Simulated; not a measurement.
# Pb_Si in SiO2 (P3_121), charge +1, part 2 of 2

One charge state (+1) of a substitutional impurity in SiO2 (P3_121), run in a cell of 72 host atoms with 1 Si taken out and 1 Pb put in.

Plane-wave PAW DFT, r2SCAN; relaxation and single points of a defect supercell at fixed charge in a uniform background.

So far: Starting point; Relaxation, r2SCAN.

## (2) Relaxation, r2SCAN (continued)

Level of this step: plane-wave PAW DFT, r2SCAN; relaxation of all atoms of a defect supercell at fixed charge in a uniform background; PAW set soft_1.

Step by step:

```tsv
step	energy less that of the first step (eV)	largest force component (eV/Å)
1	0.0000	23.1580
2	-11.7928	6.5455
3	-14.4465	5.1899
4	-16.2359	1.5854
5	-16.5780	0.3458
6	-16.6224	0.1566
7	-16.6280	0.0577
8	-16.6280	0.0728
9	-16.6280	0.0576
10	-16.6293	0.0340
11	-16.6291	0.0526
12	-16.6293	0.0339
13	-16.6291	0.0526
14	-16.6306	0.0276
15	-16.6311	0.0186
16	-16.6311	0.0185
```

Relaxation steps 8, 11, 13 were tried and not accepted.

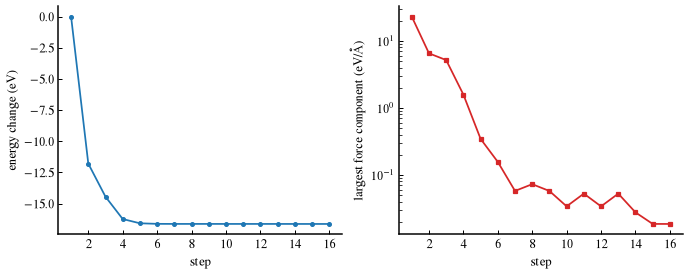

Energy and largest force along the relaxation.

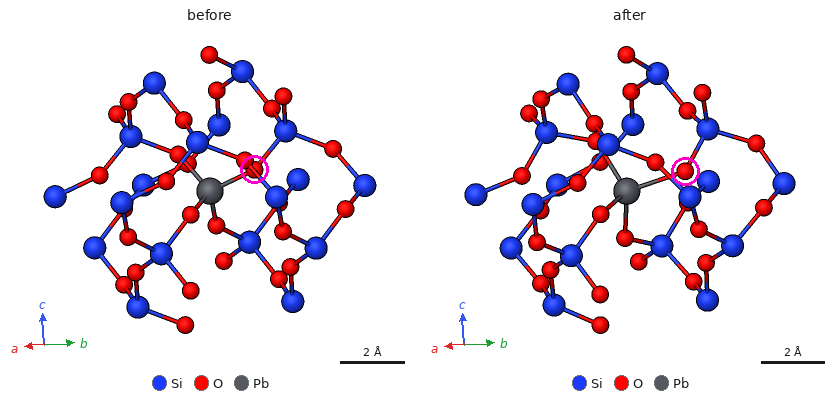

Before and after: the atoms that start within 5 Å of the centre. O14, which moves most, is ringed if it is among them.

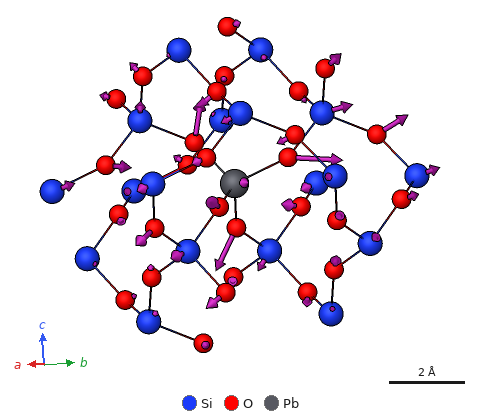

Displacements in the relaxation from the typed sites near the centre, exaggerated, the mean shift taken out; the longest in the cell stands for 0.55 Å.

The atoms that moved most (Å, from the sites as typed, ahead of the random displacement, the mean shift of all atoms taken out):

```tsv
atom	dx	dy	dz	length
O14	-0.136	0.527	-0.054	0.547
O9	0.518	0.166	0.046	0.546
O16	-0.204	-0.011	0.409	0.457
O4	0.092	-0.193	-0.403	0.456
O34	-0.189	0.230	0.165	0.340
O40	0.286	-0.055	-0.155	0.330
Si30	-0.153	0.197	0.057	0.256
Si38	0.244	-0.030	-0.056	0.252
```

The largest force component ends at 0.0185 eV/Å, within the tolerance of 0.02 eV/Å. The energy fell by 16.63 eV, counted from the randomly displaced start.

Neighbours of Pb10 at the end:

```tsv
atom	distance (Å)
O14	2.013
O9	2.014
O16	2.027
O4	2.028
Si12	3.212
Si2	3.213
Si38	3.251
Si30	3.252
```

## (3) Levels and charges at this geometry

The relaxed structure is kept and the sampling changed to a 2×2×2 shifted mesh. This run also reports how far each state near the gap is spread, and the spin density at the nuclei.

The sampling is now a 2×2×2 shifted mesh.

The input, qp1_M1.point/input.yaml:

```yaml
crystal:
  checkpoint: "../qp1_M1.relax.run"
  host: checkpoint
total_charge: 1
basis:
  ecutwfc: 500
  xc_grid: 2
hamiltonian:
  xc: r2scan
  pseudopotentials: { kind: paw, paw: { folder: soft_1 } }
kpoints:
  mp_grid: { grid: [2, 2, 2], shift: [0.5, 0.5, 0.5] }
magnetization:
  spin_polarized: true
  initial_magnetization: 1
  spin_locking: { lock_magnetization: hard }
scf:
  occupations: { method: fermi_dirac, width: 0.01 }
  max_iter: 60
output:
  forces: true
  eigenvalues: true
  charged_corrections:
    epsilon: [2.49, 2.49, 2.52]
    static_epsilon: [4.64, 4.64, 4.86]
    defect_position: [0.265514, 0.265514, 0.5]
  eigenstates: { localisation: true }
  populations: true
  efg: {}
checkpoint:
  read: "../qp1_M1.relax.run"
  write: "../qp1_M1.point.run"
  compress: false
  write_wavefunctions: false
  write_every: 100000
```

Run with:

```console
$ dft run input.yaml --threads 4 --pin off --max-ram 15073MiB --backend cpu --events-out ev --progress --plain --runs-dir out
```

Numbers of over 12 decimals in the logs are rounded to 6 here.

The program printed:

```text
[...]
crystal.checkpoint: the structure is that of <dir>, a `relax` run, at its step 16: its result, under r2scan at a charge of 1 e; 72 atoms read, 0 with a starting moment; crystal.structure_sha256 for this input is
Pb: output.efg is read without spin–orbit coupling, which moves field gradients at and beside such atoms by some per cent and up to a factor of two; PAW files take it under magnetization.noncollinear and magnetization.spin_orbit
[...]
Crystal: 72 atoms, lattice volume = 908.797 Å³
Basis set: ecut = 500 eV, 23025 PW (Γ), exchange–correlation on 144×144×160 points (8 copies of the dense FFT grid, shifted against one another)
Bands: 269, of which v1, the nominal top of the filled ones, is band 197 counted from 1 (196 counted from 0)
Symmetry: 1 space group operations
[...]
k-points: 4 of 8 (time reversal used)
[...]
Stability of the state it starts from, as read at its close in the collinear treatment: not read, because the mixer in use, unlike msr1, does not test its closes by its own steps (another_mixer); its run was given moments
Starting moments: Σ|m| = 1 μB on 72 of 72 sites; this step starts from the density that it was given
[...]
SCF iter   1: F=—  HF=-54000.529031 eV  |F-HF|=—  |Δ(HF+E_count)|=         —  Δρ=1.72e-3 (↑4.60e-5 ↓1.72e-3)  dr2=3.52e-2  dr2_τ=4.85e-4  dr2_m=6.14e-3  M=1.000 μB ∫|m|=1.166 μB  β_m=1.20  ethr=9.36e-6  ⟨swp⟩=7.0  Hψ=16209  notcnv=0
[...]
spin=Collinear: Kerker preconditioning applied to the charge; magnetization (m = ρ↑ − ρ↓) channel mixes plain (no charge-response kernel on spin).
SCF iter   2: F=—  HF=-54000.527946 eV  |F-HF|=—  |Δ(HF+E_count)|=   1.08e-3  Δρ=7.43e-4 (↑5.83e-4 ↓7.43e-4)  dr2=2.68e-2  dr2_τ=5.28e-5  dr2_m=1.34e-4  M=1.000 μB ∫|m|=1.160 μB  β_m=1.20  ethr=8.97e-6  ⟨swp⟩=3.0  Hψ=3510  notcnv=0  κ⁻¹=1.0e0(r=1)
[...]
SCF iter  22: F=-54000.527851 eV  HF=-54000.527851 eV  |F-HF|=8.18e-9  |Δ(HF+E_count)|=   2.41e-8  Δρ=7.46e-7 (↑6.21e-7 ↓7.46e-7)  dr2=1.75e-8  dr2_τ=1.32e-10  dr2_m=2.74e-10  M=1.000 μB ∫|m|=1.159 μB  ethr=1.06e-11  ⟨swp⟩=4.0  Hψ=6109  notcnv=0
SCF 1 converged in 22 iterations: F = -54000.527851 eV  dr2 = 1.75e-8
[...]
this state was not tested for a lower state beside it, because the mixer in use, unlike msr1, does not test its closes by its own steps (another_mixer; see scf.mixing.algorithm and scf.lower_state_search)
SCF converged after 22 iterations
Magnetization: 1.0000 μB (197.0000 up, 196.0000 down)
Absolute magnetization: 1.1588 μB (∫|ρ↑−ρ↓|, with the PAW one-centre terms)
[...]
Per-site moments (μB) at R_I (Å): [(-0.000604644, 0.665777), (-0.00053658, 0.662078), (-0.000534136, 0.663520), [... 69 left out ...]
Free energy (F): -54000.527851 eV
[...]
Internal energy: -54000.515937 eV  (E = F + TS)
E sigma→0 (E₀):  -54000.521894 eV
Entropy (-TS):   -0.011913 eV (-0.165 meV/atom)
Fermi energy:    2.279902 (↑ 4.001810, ↓ 2.279878) eV
[...]
--- Forces (eV/Å), atoms counted from 1 ---
  atom   1  Si    -0.00054822    -0.00403805    -0.01722546
  atom   2  Si    -0.00597677    -0.06548731    -0.04820614
  [... 1 atom left out ...]
  atom   4  O      0.00260290     0.00733503     0.02999681
  [... 4 atoms left out ...]
  atom   9  O      0.01173337    -0.00090913    -0.00115052
  atom  10  Pb     0.01058371    -0.00691192    -0.04533900
  [... 1 atom left out ...]
  atom  12  Si    -0.01727235    -0.09764373     0.05255528
  [... 1 atom left out ...]
  atom  14  O      0.00332908     0.02534162    -0.00754399
  [... 1 atom left out ...]
  atom  16  O     -0.01289037     0.01044509     0.00718849
  [... 13 atoms left out ...]
  atom  30  Si    -0.01332880    -0.05581662     0.05249287
  [... 1 atom left out ...]
  atom  32  O      0.00632033     0.03207573     0.00627612
  [... 5 atoms left out ...]
  atom  38  Si    -0.00257763    -0.02472164    -0.02989283
  [... 34 atoms left out ...]
  max |Σ_I F_I| component: 1.18e-3 eV/Å
--- PAW observables at the nuclei: V_zz in 10²¹ V/m², potentials from the cell's mean, atoms counted from 1 ---
  [... 2 lines on atoms farther from the defect left out ...]
  atom   2  Si V_zz =    -0.781502   η = 0.4529   by run symmetry: allowed
            electrostatic potential = -1354.715683 V   contact ρ = 12845.704017 e/Å³   contact ρ_s (e/Å³): all electrons -0.030373, valence -0.029675
  [... 2 lines on atoms farther from the defect left out ...]
  atom   4  O  V_zz =   +10.936451   η = 0.6010   by run symmetry: allowed
[...]
atom   9  O  V_zz =   +10.988383   η = 0.4395   by run symmetry: allowed
[...]
atom  10  Pb V_zz =    -5.760718   η = 0.5703   by run symmetry: allowed
[...]
atom  12  Si V_zz =    -0.805405   η = 0.4507   by run symmetry: allowed
[...]
atom  14  O  V_zz =   +10.962813   η = 0.4342   by run symmetry: allowed
[...]
atom  16  O  V_zz =   +10.889292   η = 0.5858   by run symmetry: allowed
[...]
atom  30  Si V_zz =    -1.159908   η = 0.5587   by run symmetry: allowed
[...]
atom  32  O  V_zz =    +8.548247   η = 0.2781   by run symmetry: allowed
[...]
atom  38  Si V_zz =    -1.141666   η = 0.5361   by run symmetry: allowed
[...]
F Makov-Payne    = n/a  (the rows are of the electrons' constant alone; dft place-levels tells what screens the charge)
[...]
--- Band table (eV; the first three rows and the last of 8) ---
[...]
[... further k-points left out ...]
--- Löwdin populations: 72 sites ---
  site symbol       q [e]    m [muB]
     0     Si      2.1876    -0.0046
     1     Si      2.2205    -0.0038
  [... 1 atom left out ...]
     3      O      6.7456     0.0359
  [... 4 atoms left out ...]
     8      O      6.7437     0.0448
     9     Pb     12.1963    -0.0067
  [... 1 atom left out ...]
    11     Si      2.2210    -0.0038
  [... 1 atom left out ...]
    13      O      6.7441     0.0454
  [... 1 atom left out ...]
    15      O      6.7462     0.0345
  [... 13 atoms left out ...]
    29     Si      2.2185    -0.0051
  [... 1 atom left out ...]
    31      O      6.7819     0.0146
  [... 5 atoms left out ...]
    37     Si      2.2182    -0.0050
  [... 34 atoms left out ...]
  spilling = 0.013163 (of n_electrons = 393.000000)
```

It took 8.4 min on 4 threads of Arm Neoverse V1, shared host; peak memory 6.3 GiB; 32 min of CPU time.

Reading the cycles: dr2 is the Hartree energy of the density residual (eV), the measure of convergence; HF is the Harris–Foulkes estimate of the energy, which meets the free energy F at convergence.

Under r2SCAN at a 2×2×2 shifted mesh the largest force component on this structure is 0.12 eV/Å, so it isn't at rest in these settings.

States next to the filling edge at the first k-point, on the run's own zero (eigenstates.tsv). The participation number counts the atoms that a state is spread over, of 72; bands count from 0.

```tsv
spin	band	energy (eV)	occupation	participation	largest share on	share
down	190	2.121	1.00	30.3	O9	0.10
down	191	2.168	1.00	33.6	O33	0.06
down	192	2.180	1.00	32.4	O70	0.07
down	193	2.223	1.00	38.4	O4	0.06
down	194	2.233	0.99	37.6	O9	0.05
down	195	2.265	0.81	30.3	O14	0.09
down	196	2.294	0.19	39.5	O63	0.05
down	197	5.837	0.00	5.3	Pb10	0.34
down	198	9.828	0.00	66.5	O59	0.02
down	199	10.271	0.00	35.8	Pb10	0.09
down	200	10.427	0.00	45.1	Pb10	0.06
up	191	2.093	1.00	35.7	O33	0.06
up	192	2.115	1.00	32.0	O70	0.08
up	193	2.153	1.00	36.5	O14	0.06
up	194	2.179	1.00	33.7	O4	0.07
up	195	2.184	1.00	36.4	O67	0.06
up	196	2.211	1.00	41.5	O63	0.04
up	197	5.802	0.00	5.3	Pb10	0.34
up	198	9.816	0.00	66.6	O59	0.02
up	199	10.255	0.00	35.5	Pb10	0.09
up	200	10.413	0.00	45.1	Pb10	0.06
up	201	10.762	0.00	53.7	O72	0.04
```

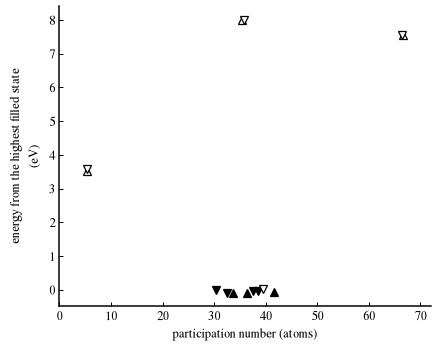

States next to the filling edge at the first k-point: energy against spread. Filled marks are occupied, open marks empty; triangles up and down are the spins.

Valence electrons by atom (Löwdin), nearest atoms first, with the excess over far atoms of the same element, which can also hold differences between inequivalent host sites (the log counts sites from 0):

```tsv
atom	distance from the centre (Å)	electrons	excess
Pb10	0.15	12.196	-
O4	1.94	6.746	-0.030
O16	1.94	6.746	-0.030
O9	2.10	6.744	-0.032
O14	2.11	6.744	-0.032
Si12	3.14	2.221	0.030
Si2	3.14	2.220	0.029
Si38	3.29	2.218	0.027
```

The atoms' spheres hold 0.83 of the 1 μB, none over 0.04 μB.

Contact couplings A = (2/3) μ0 ge μB gN μN ρs / (2S h), for each element's most abundant magnetic isotope:

```tsv
atom	isotope	distance from the centre (Å)	contact spin density (e/Å³)	A (MHz)
Pb10	207Pb	0.15	-2.03	-284.9
Si37	29Si	7.27	-0.0414	5.4
Si30	29Si	3.30	-0.0403	5.3
Si38	29Si	3.29	-0.0395	5.2
Si19	29Si	7.27	-0.0367	4.8
Si47	29Si	4.37	-0.0358	4.7
Si21	29Si	4.37	-0.0335	4.4
Si11	29Si	4.32	-0.0333	4.4
Si20	29Si	4.87	-0.0327	4.3
Si3	29Si	4.31	-0.0327	4.3
```

## (4) Summary of results

| Item | Value |
| --- | --- |
| charge | +1 |
| total moment | 1.00 μB, locked in the input |
| energy gained in the first finished relaxation of this state as set up | 16.63 eV, from the randomly displaced start |
| largest displacement from the ideal sites | 0.55 Å |
| neighbours of Pb10 | O 2.01, O 2.01, O 2.03, O 2.03, Si 3.21, Si 3.21, Si 3.25, Si 3.25 Å |
| move of Pb10 off its site | 0.15 Å |
| states at the filling edge | filled in part |

What this shows: At charge +1 the cell relaxes by 16.63 eV from its start (a figure that depends in part on that start) in its first finished relaxation; after the last one (r2SCAN) atoms stand up to 0.55 Å from the ideal sites. The energy fell by 16.631 eV from the randomly displaced start; against the sites as typed, O14 ends farthest off, by 0.55 Å, once the mean shift is taken out. Under r2SCAN at a 2×2×2 shifted mesh, some levels at the filling edge are filled in part, under a smearing of 0.01 eV. Under r2SCAN the spin or a carrier reads as spread out; as far as it is, those hyperfine couplings shrink as the cell grows and aren't those of a centre alone. Limits: r2SCAN makes the gap too small and tends to spread out bound carriers; spin–orbit coupling, which can matter with heavy atoms, is left out; force components of up to 0.12 eV/Å remain in a run at the final settings.

[Logs are printed without paths, hosts, clocks, repeated set-up lines and the standing remarks that a program may print on its own settings, such as how far it seeks lower states.]

[Hosts, paths, dates, database ids (printed as entryN), source tags and the programs' standing remarks are cut or masked in the printed files.]

[A defect's name tells the site on which it was built; relaxed atoms can leave that site.]

[For some hosts the program warned that the k-mesh of the response run may be too coarse for force constants and the static dielectric constant; such warnings are not shown here.]
